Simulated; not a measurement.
# Angle-resolved view of the (100) face of fcc Ag (8-atom slab), part 3 of 3

Aim: the bands that angle-resolved photoemission would see on the (100) face of fcc Ag (8-atom slab), and the vacuum level. Spin–orbit coupling is left out of the bands unless a step names it.

What experiments report for this system:
- Work function, bare Ag(001) substrate: 4.36 eV (photoemission secondary electron cut-off; sputtered and annealed single crystal in UHV). “Tunable Energy Level Alignment in the Multilayers of Carboxylic Acids on Silver”, 2022, arxiv:2204.02141.
- Work function, clean Ag(100): 4.64 eV (photoelectric measurement; bulk Ag crystal face, literature value; Literature value quoted for comparison with 3D Ag islands). Quoted in “Spatial inhomogeneity and temporal dynamics of a 2D electron gas in interaction with a 2D adatom gas”, 2017, pmc:5587567.
- Work function, clean Ag(100) surface: 4.38 eV (synchrotron photoelectron spectroscopy, secondary electron cut-off; sputtered and annealed single crystal in UHV). “Robust Dipolar Layers between Organic Semiconductors and Silver for Energy-Level Alignment”, 2023, arxiv:2312.08233.

DFT, PBEsol, plane-wave PAW, default files, scalar-relativistic.

So far, work function, upper face (eV): step 2 (relaxing the atoms) 4.38.

## 3. Bands by layer (continued)

Window up to 5.2 eV. Shell moments, by row:

```
element  shell  occupied states an atom  centre of occupied part (eV)  rms width of occupied part (eV)  centre up to the window's top (eV)  rms width up to the window's top (eV)
     Ag     5s                    1.005                        -3.955                            2.327                              -1.434                                  3.757
     Ag    5p*                   0.1376                        -2.688                             2.07                               2.362                                  2.532
     Ag     4d                    9.859                        -4.342                            1.103                              -4.276                                   1.28
```

Broadened DOS, unweighted empty DOS against E, zero at the Fermi level; read off at these points:

```
E (eV)  broadened DOS, unweighted empty DOS (states/eV/cell)
 -0.50                                                0.0273
  0.00                                                  1.12
  0.50                                                  2.24
  1.00                                                  2.35
  1.50                                                  2.13
  1.88                                                  2.41
  2.00                                                  2.36
  2.50                                                  1.99
  3.00                                                  2.53
  3.28                                                  2.72
  3.50                                                  2.58
  4.00                                                  2.44
  4.50                                                  3.23
```

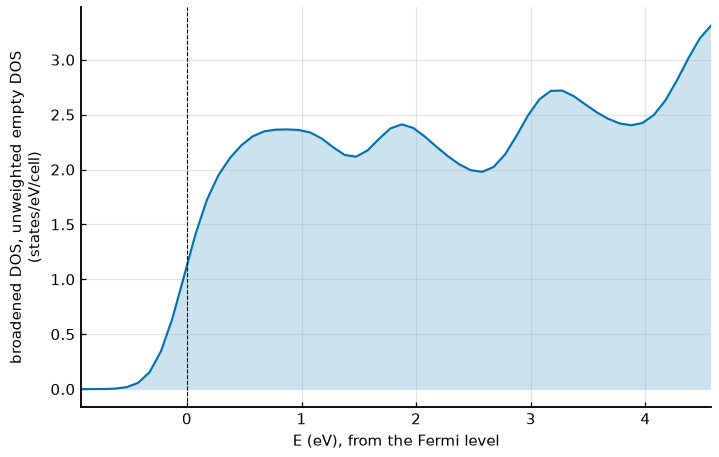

Broadened DOS, unweighted empty DOS, plotted against E.

Recipe: projected DOS times atomic cross section and asymmetry factor (unpolarised light, 60° from the beam), occupied states only, Fermi edge at 20 K, a Lorentzian width of 0.2 eV growing by 0.08 eV per eV of binding energy, and a resolution of 0.1 eV. Each atom is damped by exp[−depth/(λ cos θ)], θ = 45° from the normal, λ from the universal curve. Curves are cut 10 eV under the photon energy, above any shell that the free atom's threshold puts out of reach, or at the lower edge of the window: 9.7 eV at 21.2 eV, 9.7 eV at 100 eV, 9.7 eV at 1486.7 eV and 9.7 eV at 5950 eV. A star in tables and legends marks shells that hold the states left over by the projection (1.1 % of the filled ones), a stand-in for orbitals that the files don't project on. Matrix elements of the solid and inelastic losses aren't modelled, nor non-dipole terms, which matter above 3 keV.

Share of each shell in the spectrum's area (%), by photon energy:

```
shell  21.2 eV  100 eV  1486.7 eV  5950 eV
Ag 5s      0.1     2.7        1.4      7.8
Ag 4d     99.9    97.2       98.6     92.0
```

Regions along c: top from 17.7 to 24.6 Å, middle from 10.7 to 16.6 Å.

States with weight above 0.08 nearest the zero at (½,0) of the zone, within the window kept, -7.8 to 2.8 eV (levels that the program groups as degenerate share a row):

```
E (eV)  weight, total  weight, top  weight, middle
 -3.31           2.00         0.70            0.39
 -3.14           2.00         0.72            0.37
 -3.00           2.00         0.36            0.93
 -2.84           2.00         0.36            0.97
 -2.79           2.00         1.00            0.00
 -2.75           2.00         0.00            0.81
 -2.74           2.00         0.00            2.00
 -2.50           2.00         1.00            0.00
  1.72           2.00         0.31            1.06
  2.54           2.00         0.64            0.41
```

States with weight above 0.08 nearest the zero at (0,½) of the zone, within the window kept, -7.8 to 2.8 eV (levels that the program groups as degenerate share a row):

```
E (eV)  weight, total  weight, top  weight, middle
 -3.58           2.00         0.33            0.90
 -3.41           2.00         0.69            0.48
 -3.29           2.00         0.58            0.75
 -3.04           2.00         0.74            0.31
 -3.03           2.00         0.40            0.83
 -2.93           2.00         0.42            0.85
 -0.61           2.00         0.19            1.27
 -0.57           2.00         0.20            1.09
 -0.51           2.00         0.68            0.47
  0.06           2.00         0.93            0.08
```

States with weight above 0.08 nearest the zero at (½,½) of the zone, within the window kept, -7.8 to 2.8 eV (levels that the program groups as degenerate share a row):

```
E (eV)  weight, total  weight, top  weight, middle
 -3.58           2.00         0.33            0.90
 -3.41           2.00         0.69            0.48
 -3.29           2.00         0.58            0.75
 -3.04           2.00         0.74            0.31
 -3.03           2.00         0.40            0.83
 -2.93           2.00         0.42            0.85
 -0.61           2.00         0.19            1.27
 -0.57           2.00         0.20            1.09
 -0.51           2.00         0.68            0.47
  0.06           2.00         0.93            0.08
```

The largest force component on a free atom is 0.015 eV/Å, so the atoms are at rest for these settings too. At the Fermi level the DOS is 2.26 states/eV a cell.

## 4. What came out

```yaml
work_function: 4.37 eV
ag_4d_centre_of_the_filled_part_above_minus_10_ev_from_the_plotted_curve_middle: -4.40 eV
ag_4d_centre_of_the_filled_part_above_minus_10_ev_from_the_plotted_curve_layer_1: -4.10 eV
ag_4d_centre_of_the_filled_part_above_minus_10_ev_from_the_plotted_curve_layer_3: -4.42 eV
```

In words: The Fermi level of the (100) face of fcc Ag (8-atom slab) lies 4.37 eV below the vacuum. Only the strongest levels a point were stored, too few to count surface states. At 21.2 eV the valence spectrum has its highest listed peaks within 9.25 eV at 3.5 eV (Ag 4d) and 4.5 eV (Ag 4d). At 1486.7 eV the valence spectrum has its highest listed peaks within 9.25 eV at 3.5 eV (Ag 4d) and 4.5 eV (Ag 4d). The shell named is the one with most of the intensity, cross sections included, not always the one with most states there. Against experiment, the work function is 4.37 eV here and 4.36 eV measured (“Tunable Energy Level Alignment in the Multilayers of Carboxylic Acids on Silver”, 2022, arxiv:2204.02141), alike to 0.05 eV. Papers on this face give 4.36 to 4.64 eV, so a single measurement carries that much doubt. Small or evenly spaced maxima in the DOS and spectra can be ripples of the k-mesh or the slab's few quantum-well levels. Spin–orbit coupling is left out, which matters for the heavy atoms here. The slab's own atoms span 14.0 Å, so bulk bands appear as a few quantum-well levels, and states of the two faces can mix.

What the underlying runs cost (PBEsol, Ag, 8 atoms, cutoff 420 eV), all on 4 threads of Arm Neoverse V1, shared host:

| run | k-mesh | wall time |
| --- | --- | --- |
| relaxation of atoms | 14×14×1 | 28 s |
| SCF, states at listed k-points, fields at the nuclei and DOS | 18×18×1 | 29 s |

[Logs are printed without paths, hosts, clocks, repeated set-up lines and the standing remarks that a program may print on its own settings, such as how far it seeks lower states.]

[Hosts, paths, dates, database ids (printed as entryN), source tags and the programs' standing remarks are cut or masked in the printed files.]

[Maps of the electrostatic potential energy from the program leave out the sawtooth potential of an applied field or a dipole correction, so their vacuum need not be flat; work functions include it.]
